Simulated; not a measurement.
C2H7FSi: geometry relaxation (part 1 of 2)

The run: geometry relaxation of C2H7FSi. Method and program: RKS PBE0-D4/def2-SVP.

The input holds or restrains some coordinates. Forces given for the steps count only the free coordinates. Figures and captions count atoms from 1; the log counts them from 0 in places.

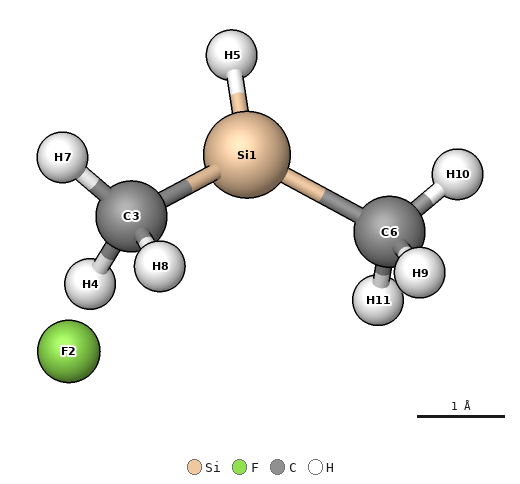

**Figure 1.** The starting structure (ball-and-stick view, seen at a tilt; atoms are numbered from 1 in the order of the input). Bond lengths as drawn: C–H 1.09 to 1.19 Å, C–Si 1.82 to 1.89 Å and H–Si 1.46 Å.

## Summary

| quantity | value |
| --- | --- |
| outcome | converged under the restraints of the input |
| total energy | −12765.4207 eV |
| mean-field energy | −12765.2601 eV |
| dispersion energy | −0.1606 eV |
| SCF solution under orbital rotations | stable |
| largest force (length of the vector) at the end, held atoms and coordinates included | 2.562 eV/Å |
| dipole moment | 6.76 D |
| hardware | 4 threads of Intel Xeon @ 2.60GHz, 23 GiB of memory available, shared host |
| wall time | 17 s (CPU time 51 s) |
| peak memory | 0.21 GiB |

## The input
```yaml
crystal:
  periodic: [false, false, false]
  atoms:
    - {symbol: Si, position_ang: [-0.172300, 0.671300, 0.429600]}
    - {symbol: F, position_ang: [2.452300, -1.045900, -0.183700]}
    - {symbol: C, position_ang: [0.784400, 0.691200, -1.120300]}
    - {symbol: H, position_ang: [1.645500, -0.087000, -0.870600]}
    - {symbol: H, position_ang: [0.111800, 1.535300, 1.570100]}
    - {symbol: C, position_ang: [-1.408100, -0.700200, 0.823300]}
    - {symbol: H, position_ang: [1.275400, 1.628500, -1.365500]}
    - {symbol: H, position_ang: [0.267800, 0.300600, -1.993600]}
    - {symbol: H, position_ang: [-1.984200, -0.986400, -0.054100]}
    - {symbol: H, position_ang: [-2.107200, -0.423200, 1.610800]}
    - {symbol: H, position_ang: [-0.865400, -1.584100, 1.154100]}
basis:
  gaussian: {orbitals: def2-SVP}
hamiltonian: {xc: pbe0, dispersion: d4}
relax: {f_tol: 0.04, max_steps: 150, escape_saddle: false, constraints: [{distance: [1, 3]}, {distance: [0, 1]}, {distance: [2, 3]}]}
```

Command:
```bash
dft run in.yaml --threads 4 --pin off --events-out ev --progress --plain --max-ram 9574MiB
```

## Output
```
Functional definition: PBE0
  name "PBE0"
  cite "Adamo & Barone, J. Chem. Phys. 110, 6158 (1999) doi:10.1063/1.478522"
  cite "Perdew, Burke & Ernzerhof, Phys. Rev. Lett. 77, 3865 (1996) doi:10.1103/PhysRevLett.77.3865"
  parent pbe
  parameter a = 0.25
  parameter kappa = 0.804
  parameter beta = 0.06672455060314922
  exchange = (1 - a)*pbe_x(kappa = kappa, mu = beta*pi^2/3) + a*exact_x
  correlation = pbe_c(beta = beta)
1022 factors; integrals over basis functions are off by at most 4.7e-4 eV
mean field evaluation 1: about -12754.6327 eV, gradient 6.8e1 eV
mean field evaluation 2: about -12503.6649 eV, gradient 2.7e2 eV
mean field evaluation 4: about -12762.6864 eV, gradient 3.6e1 eV
mean field evaluation 8: about -12765.0873 eV, gradient 3.3e-1 eV
mean field evaluation 16: about -12765.0876 eV, gradient 3.7e-5 eV
mean field -12765.08761610 eV, -469.1083174044 hartree, gradient 3.6e-5 eV, S^2 0.000000; 0 other end points of the search recorded, 0 dependent functions left out
the calculation of the forces begins
reference -12765.08764183 eV, -469.1083183502 hartree; 21, 21 occupied and 74, 74 virtual orbitals, 1022 factors
relax step   1: F+E_penalty+E_count = -12765.23954919 eV  Δ(F+E_penalty+E_count) = +0.000e0 eV  max|allowed force component| = 1.113e0 eV/Å  Δτ_max = 0.0000 Å  (28 SCF iters, accepted)
  distance F 1 - H 3 held at 1.429072 Å   reaction = +9.1244e-1 eV/Å
  distance Si 0 - F 1 held at 3.195847 Å   reaction = +1.1808e0 eV/Å
  distance C 2 - H 3 held at 1.187198 Å   reaction = -1.5224e0 eV/Å
these checks for a lower state are left out or cut short: starts, cluster_reference, orbital_swaps, neighbouring_geometries, increment
1022 factors; integrals over basis functions are off by at most 4.6e-4 eV
mean field -12765.18375748 eV, -469.1118505353 hartree, gradient 2.2e-5 eV, S^2 0.000000; 0 other end points of the search recorded, 0 dependent functions left out
[... from here on the field's lines of each further geometry are left out, up to the last ...]
relax step   2: F+E_penalty+E_count = -12765.33685678 eV  Δ(F+E_penalty+E_count) = -9.731e-2 eV  max|allowed force component| = 4.338e-1 eV/Å  Δτ_max = 0.0892 Å  (33 SCF iters, accepted)
relax step   3: F+E_penalty+E_count = -12765.35590446 eV  Δ(F+E_penalty+E_count) = -1.905e-2 eV  max|allowed force component| = 8.339e-2 eV/Å  Δτ_max = 0.0741 Å  (32 SCF iters, accepted)
relax step   4: F+E_penalty+E_count = -12765.35926222 eV  Δ(F+E_penalty+E_count) = -3.358e-3 eV  max|allowed force component| = 5.204e-2 eV/Å  Δτ_max = 0.0363 Å  (33 SCF iters, accepted)
relax step   5: F+E_penalty+E_count = -12765.36424976 eV  Δ(F+E_penalty+E_count) = -4.988e-3 eV  max|allowed force component| = 1.185e-1 eV/Å  Δτ_max = 0.0992 Å  (32 SCF iters, accepted)
relax step   6: F+E_penalty+E_count = -12765.36750884 eV  Δ(F+E_penalty+E_count) = -3.259e-3 eV  max|allowed force component| = 4.548e-1 eV/Å  Δτ_max = 0.1951 Å  (32 SCF iters, accepted)
relax step   7: F+E_penalty+E_count = -12765.38131508 eV  Δ(F+E_penalty+E_count) = -1.381e-2 eV  max|allowed force component| = 3.084e-1 eV/Å  Δτ_max = 0.0503 Å  (32 SCF iters, accepted)
relax step   8: F+E_penalty+E_count = -12765.39844493 eV  Δ(F+E_penalty+E_count) = -1.713e-2 eV  max|allowed force component| = 8.899e-2 eV/Å  Δτ_max = 0.1455 Å  (31 SCF iters, accepted)
relax step   9: F+E_penalty+E_count = -12765.41124964 eV  Δ(F+E_penalty+E_count) = -1.280e-2 eV  max|allowed force component| = 1.646e-1 eV/Å  Δτ_max = 0.1948 Å  (33 SCF iters, accepted)
relax step  10: F+E_penalty+E_count = -12765.41791276 eV  Δ(F+E_penalty+E_count) = -6.663e-3 eV  max|allowed force component| = 1.124e-1 eV/Å  Δτ_max = 0.1427 Å  (33 SCF iters, accepted)
relax step  11: F+E_penalty+E_count = -12765.41999993 eV  Δ(F+E_penalty+E_count) = -2.087e-3 eV  max|allowed force component| = 7.315e-2 eV/Å  Δτ_max = 0.0281 Å  (33 SCF iters, accepted)
relax step  12: F+E_penalty+E_count = -12765.41870558 eV  Δ(F+E_penalty+E_count) = +1.294e-3 eV  max|allowed force component| = 1.098e-1 eV/Å  Δτ_max = 0.0397 Å  (33 SCF iters, rejected (line search))
the calculation of the forces begins
reference -12765.26014147 eV, -469.1146575949 hartree; 21, 21 occupied and 74, 74 virtual orbitals, 1022 factors
relax step  13: F+E_penalty+E_count = -12765.42069298 eV  Δ(F+E_penalty+E_count) = -6.931e-4 eV  max|allowed force component| = 1.388e-2 eV/Å  Δτ_max = 0.0193 Å  (33 SCF iters, accepted)
  distance F 1 - H 3 held at 1.429072 Å   reaction = +9.1896e-1 eV/Å
  distance Si 0 - F 1 held at 3.195847 Å   reaction = +6.9221e-1 eV/Å
  distance C 2 - H 3 held at 1.187198 Å   reaction = -1.6658e0 eV/Å
```

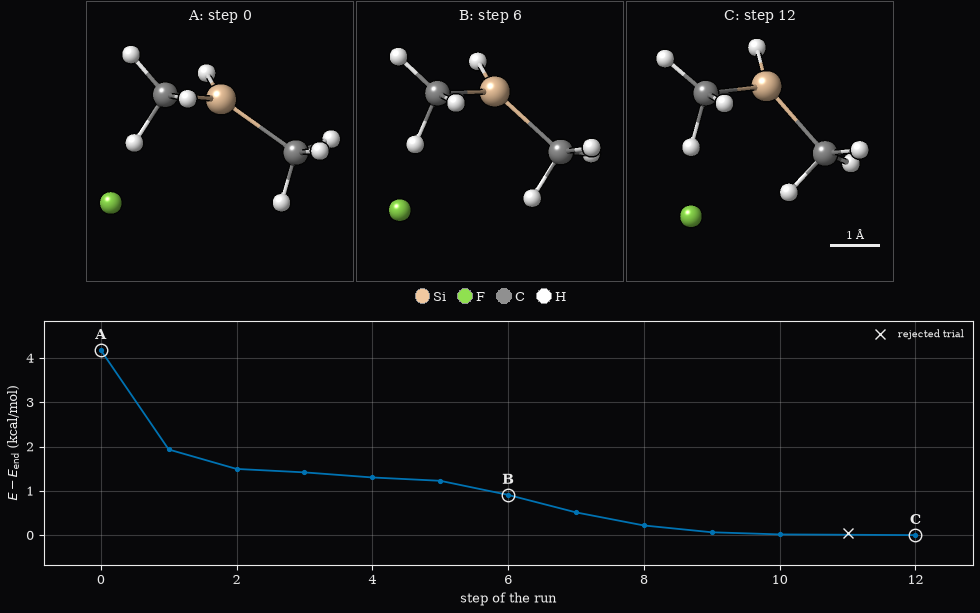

**Figure 2.** Frames of the restrained relaxation (ball-and-stick view, seen at a tilt) above the curves, on which the letters mark them (the first geometry is step 0 here and step 1 in the log).

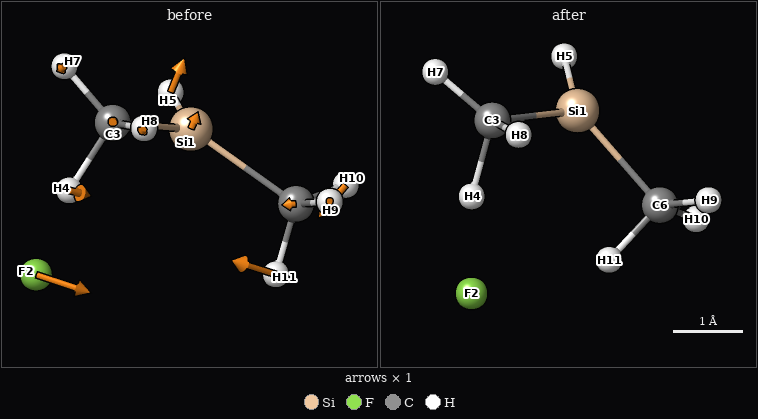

**Figure 3.** Before (left) and after (right) the restrained relaxation, at one scale (ball-and-stick view, seen at a tilt). The orange arrows give the displacements, at true length. The atom that moves furthest after the best rigid fit is F2 (0.88 Å). By element the largest moves are F 0.88 Å, H 0.85 Å, Si 0.29 Å, C 0.23 Å. Distances before and after: Si1–C6 1.888 → 1.834 Å, Si1–C3 1.821 → 1.770 Å, C6–H11 1.089 → 1.122 Å, Si1–H5 1.459 → 1.488 Å. Among the angles that change: Si1–C6–H11 109.1° → 96.3°, C3–Si1–C6 122.0° → 112.6°, H4–C3–H8 106.1° → 97.1°. Over 12 geometry steps the energy falls by 4.18 kcal/mol. The largest force component goes from 1.1 to 0.014 eV/Å. The line search rejected the trial step at point 11 (counted from 0) and went back. (Atoms are counted from 1 in the order of the input.)

```
1022 factors; integrals over basis functions are off by at most 6.1e-4 eV
mean field -12765.26011582 eV, -469.1146566523 hartree, gradient 1.4e-5 eV, S^2 0.000000; 1 other end points of the search recorded, 0 dependent functions left out
the calculation of the forces begins
reference -12765.26014147 eV, -469.1146575949 hartree; 21, 21 occupied and 74, 74 virtual orbitals, 1022 factors
Total energy: -12765.42071863 eV, -469.1205586969 hartree
Atom 0 at    -0.345165     0.899020     0.353501 Å, force     0.444709    -0.524831    -0.092600 eV/Å
Atom 1 at     1.704907    -1.507421    -0.115207 Å, force    -0.666994     1.365086    -0.182895 eV/Å
Atom 2 at     0.781427     0.743171    -1.003221 Å, force    -0.811021     1.309407    -0.631882 eV/Å
Atom 3 at     1.357867    -0.192334    -0.553793 Å, force     1.031938    -2.158767     0.914608 eV/Å
Atom 4 at    -0.225617     1.974453     1.375042 Å, force    -0.000990     0.005218     0.002372 eV/Å
Atom 5 at    -1.195484    -0.678136     0.746980 Å, force     0.001660     0.013880    -0.003736 eV/Å
Atom 6 at     1.423758     1.589430    -1.271289 Å, force    -0.000595     0.004711    -0.001345 eV/Å
Atom 7 at     0.363888     0.236111    -1.884047 Å, force     0.001746    -0.003157    -0.005912 eV/Å
Atom 8 at    -1.979451    -0.943345     0.022155 Å, force    -0.005421    -0.002183    -0.008740 eV/Å
Atom 9 at    -1.573957    -0.777100     1.771614 Å, force    -0.003568    -0.001131     0.008262 eV/Å
Atom 10 at    -0.312173    -1.343748     0.558365 Å, force     0.008536    -0.008232     0.001868 eV/Å
Dipole moment:    -0.997321     0.985590     0.130780 e Å
```

## Trajectory as extended XYZ (Å, eV, eV/Å), 13 frames, from step=1 to step=13
```
11
Properties=species:S:1:pos:R:3:forces:R:3 step=1 energy=-12765.23955
Si   -0.1723    0.6713    0.4296    0.6181  -1.4517  -1.3391
F     2.4523   -1.0459   -0.1837   -1.1803   1.1126  -0.4288
C     0.7844    0.6912   -1.1203   -1.4564   0.9201   0.6330
H     1.6455   -0.0870   -0.8706    1.4084  -1.6876   1.2267
H     0.1118    1.5353    1.5701    0.2354   0.3605   0.3307
C    -1.4081   -0.7002    0.8233    0.3966   0.7990  -0.2634
H     1.2754    1.6285   -1.3655    0.1878   0.4455   0.0466
H     0.2678    0.3006   -1.9936   -0.3108  -0.2591  -0.2309
H    -1.9842   -0.9864   -0.0541   -0.1363  -0.0835  -0.4292
H    -2.1072   -0.4232    1.6108   -0.1637   0.2039   0.3255
H    -0.8654   -1.5841    1.1541    0.4012  -0.3597   0.1291
11
Properties=species:S:1:pos:R:3:forces:R:3 step=2 energy=-12765.33686
Si   -0.1864    0.6692    0.4121    0.7018  -0.8068  -0.6181
F     2.4367   -1.0621   -0.1672   -1.3273   1.1981  -0.3869
C     0.7606    0.6907   -1.1089   -1.3818   1.1121  -0.0499
H     1.5947   -0.0947   -0.7976    1.6690  -1.7767   1.0296
H     0.1561    1.5490    1.5502    0.0642   0.0728   0.0804
C    -1.3957   -0.6945    0.7985    0.1521   0.3474  -0.0468
H     1.2599    1.6380   -1.3446    0.0569   0.0228   0.0223
H     0.2383    0.2745   -1.9793    0.0066  -0.0770  -0.0185
H    -1.9749   -0.9793   -0.0888   -0.0181  -0.0221  -0.0853
H    -2.0791   -0.4186    1.6120   -0.0281  -0.0003   0.0556
H    -0.8103   -1.5721    1.1137    0.1047  -0.0704   0.0177
```
